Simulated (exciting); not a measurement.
# The C K edge of LiCNO from the Bethe–Salpeter equation

LiCNO (space group R3m, No. 160), a = 3.288 Å and c = 14.286 Å. The absorbing C atom has one N at 1.19 Å and one O at 1.23 Å as nearest neighbours. The C K edge comes from the Bethe–Salpeter equation on LDA bands in exciting, an all-electron program, with 18 empty bands on 4 × 4 × 4 k-points and a Lorentzian half width of 0.45 eV. The legend names which part of the interaction between the excited electron and the core hole is kept.

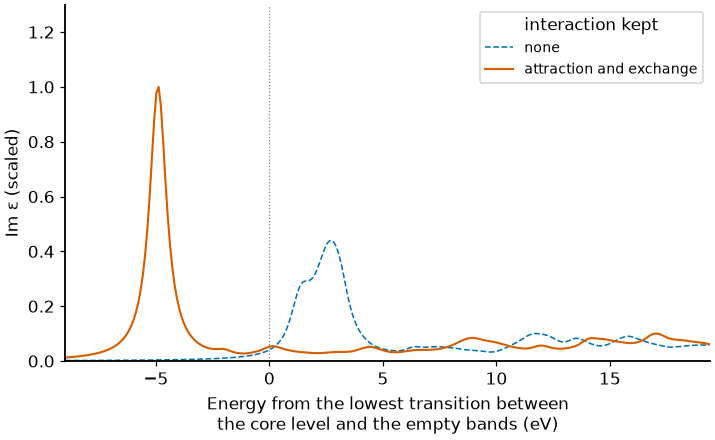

In the range drawn the curve without any interaction is highest at 2.7 eV, the one with the full interaction at −4.9 eV. Of the absorption drawn, the part below 3 eV rises from 41 to 60 %: the attraction between the electron and the hole moves weight down. The maximum at −4.9 eV lies under the onset: there the electron is bound to the core hole. On 64 k-points such energies aren't converged. With 64 k-points the small features at higher energy aren't all real. The computed onset is no measured edge energy, so only energy differences are shown. The structure is taken as given: this run doesn't tell whether it is the form that the compound takes at room conditions.

Measured cost of this study's runs, whether or not they are used above (exciting, LDA, LAPW, LiCNO, 4 atoms, k-mesh 4×4×4), on shared hosts:

| run | empty bands | hardware | runs | wall time |
| --- | --- | --- | --- | --- |
| SCF | – | 4 MPI ranks of Intel Xeon at 2.70GHz | 2 | 3.8 to 4.3 min each |
| core-level BSE | 18 | 4 MPI ranks of Intel Xeon at 2.70GHz | 1 | 28 min |
| independent-particle core spectrum, from stored matrix elements | 18 | 4 threads of Intel Xeon at 2.70GHz | 1 | 3 s |

Each time is that of one step. Some steps read the files of earlier runs, which need not all be listed here.
